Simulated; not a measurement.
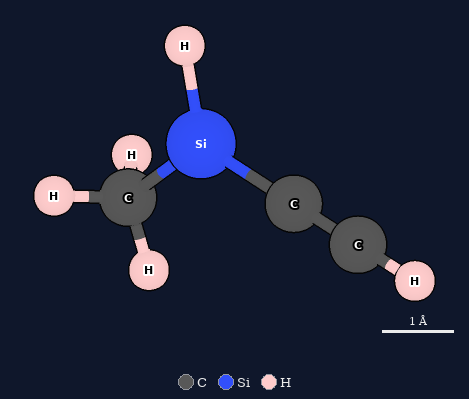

**Figure 1.** The structure (ball-and-stick view, seen at a tilt). Bond lengths as drawn: C–C 1.21 Å, C–H 1.07 to 1.10 Å, C–Si 1.75 to 1.81 Å and H–Si 1.47 Å.

## C₃H₅Si (charge +1): single-point calculation

- system: C₃H₅Si, charge +1
- method: RKS wB97M-V/def2-TZVPP

The geometry comes from this level: PBE0-D4/def2-TZVP.

### The input
```yaml
crystal:
  periodic: [false, false, false]
  atoms:
    - {symbol: C, position_ang: [0.556839, 0.189620, -1.021577]}
    - {symbol: C, position_ang: [0.589807, 0.286409, -2.227829]}
    - {symbol: Si, position_ang: [0.519268, 0.059302, 0.724289]}
    - {symbol: C, position_ang: [-0.587307, -1.079444, 1.597317]}
    - {symbol: H, position_ang: [0.619649, 0.372953, -3.296219]}
    - {symbol: H, position_ang: [1.444778, 0.931622, 1.464230]}
    - {symbol: H, position_ang: [-1.215950, -1.651826, 0.915117]}
    - {symbol: H, position_ang: [0.015525, -1.759829, 2.212996]}
    - {symbol: H, position_ang: [-1.212311, -0.506077, 2.294237]}
basis:
  gaussian: {orbitals: def2-TZVPP}
total_charge: 1
hamiltonian: {xc: {name: wB97M-V}}
```

Launched with:
```bash
dft run in.yaml --threads 2 --pin off --events-out ev --progress --plain --max-ram 4352MiB
```

### What the program printed
```
Functional definition: wB97M-V
  name "wB97M-V"
  cite "Mardirossian & Head-Gordon, J. Chem. Phys. 144, 214110 (2016) doi:10.1063/1.4952647"
  cite "Becke, J. Chem. Phys. 107, 8554 (1997) doi:10.1063/1.475007"
  cite "Vydrov & Van Voorhis, J. Chem. Phys. 133, 244103 (2010) doi:10.1063/1.3521275"
  # Of w^i u^j: cxij and so on, Table III.
  parameter omega = 0.3/bohr
  parameter cx = 0.15
  parameter cx01 = 1.007
  parameter cx10 = 0.259
  parameter css00 = 0.443
  parameter css04 = -1.437
  parameter css10 = -4.535
  parameter css20 = -3.390
  parameter css43 = 4.278
  parameter cos00 = 1.000
  parameter cos10 = 1.358
  parameter cos20 = 2.924
  parameter cos21 = -8.812
  parameter cos60 = -1.390
  parameter cos61 = 9.142
  parameter b = 6.0
  parameter c = 0.01
  gx(w, u) = 1 - cx + cx01*u + cx10*w
  gss(w, u) = css00 + css04*u^4 + css10*w + css20*w^2 + css43*w^4*u^3
  gos(w, u) = cos00 + cos10*w + (cos20 + cos21*u)*w^2 + (cos60 + cos61*u)*w^6
  exchange = spin_sum(e_x_unif_sr(omega)*gx(b97_w, b97_u_x)) + cx*exact_x_sr(omega) + exact_x_lr(omega)
  correlation = spin_sum(e_c_pw_mod_same_spin*gss(b97_w, b97_u_same))
      + integral(e_c_pw_mod_opposite_spin*gos(b97_w_opposite, b97_u_opposite)) + vv10(b, c)
1126 factors; their error is unknown
274 factors; integrals over basis functions are off by at most 1.5e-5 eV
mean field evaluation 1: about -11050.6606 eV, gradient 6.4e1 eV
mean field evaluation 2: about -11054.8218 eV, gradient 4.6e1 eV
mean field evaluation 4: about -11059.7241 eV, gradient 1.2e0 eV
mean field evaluation 8: about -11059.7382 eV, gradient 3.7e-2 eV
mean field evaluation 16: about -11059.7362 eV, gradient 9.7e-5 eV
mean field -11059.73620609 eV, -406.4378090154 hartree, gradient 2.6e-5 eV, S^2 0.000000; 0 other end points of the search recorded, 0 dependent functions left out
reference -11059.73625466 eV, -406.4378108003 hartree; 18, 18 occupied and 187, 187 virtual orbitals, 1126 factors
Total energy: -11059.73625466 eV, -406.4378108003 hartree
```

### Key numbers

| quantity | value |
| --- | --- |
| outcome | converged |
| total energy | −11059.7363 eV |
| SCF solution under orbital rotations | stable |
| hardware | 2 CPU threads, shared host |
| wall time | 6 s (CPU time 11 s) |
| peak memory | 0.43 GiB |

Hardware used: 2 threads of Intel Xeon at 2.3 GHz. The machine was shared with other jobs. The program was a development build.
